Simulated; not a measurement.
The compound is LiTiTe2 (P-3m1).

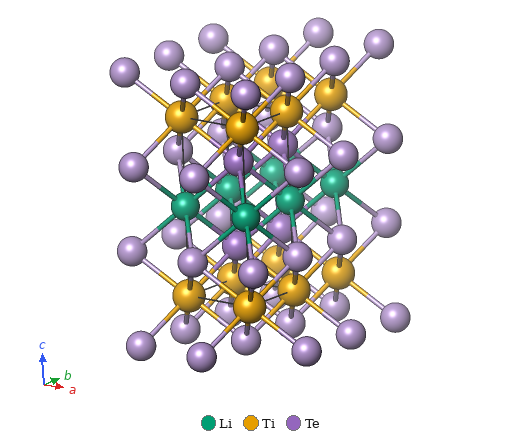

The structure (lithium teal, titanium orange, tellurium purple). 1×2×1 cells are drawn. Some periodic images of atoms are drawn too.

```xyz
4
Lattice="2.8299 -2.8299 0.0000 -2.8299 0.0000 -2.8299 3.9713 3.9713 -3.9713" Properties=species:S:1:pos:R:3 pbc="T T T"
Li    1.9857    1.9857   -1.9857
Ti    0.0000    0.0000    0.0000
Te    0.0044    0.0044   -2.8343
Te    3.9669    1.1370   -3.9669
```

The cell and positions are those that the Materials Project relaxed with its own functionals (PBE, PBE+U or r2SCAN), kept fixed. Spin-orbit coupling is left out unless a run names it. PAW set soft_2, made with PBE.

A constrained-RPA run (non-magnetic LDA; Ti t2g, bands v1 to c2, 6×6×4 mesh, medium accuracy) builds 3 functions on bands 1.6 eV wide, with 1.0 electrons in the window. The bare on-site interaction is 12.2 eV and the bare J 0.41 eV.

Question: What U and J survive the screening?

On the Ti t2g shell, U = 1.51 eV (12 % of the bare value), U′ = 0.91 eV, J = 0.29 eV.

The parent state is non-magnetic and the interaction static (zero frequency); U depends on the window and the orbitals, so it belongs to this model alone.

Run time: 4.2 min on 4 threads of Arm Neoverse V1, shared host (SCF and constrained RPA, LDA, LiTiTe2, 4 atoms, k-mesh 6×6×4, cutoff 420 eV, screening k-mesh 6×6×4).

[Paths, hosts, dates, memory and timing lines, banners, echoed tables and standing remarks are left out of the program output.]

[Logs are printed without paths, hosts, clocks, repeated set-up lines and the standing remarks that a program may print on its own settings, such as how far it seeks lower states.]

[Runs of the session that timed out or met a known fault of the program may be left out.]

[Hosts, paths, dates, database ids (printed as entryN), source tags and the programs' standing remarks are cut or masked in the printed files.]
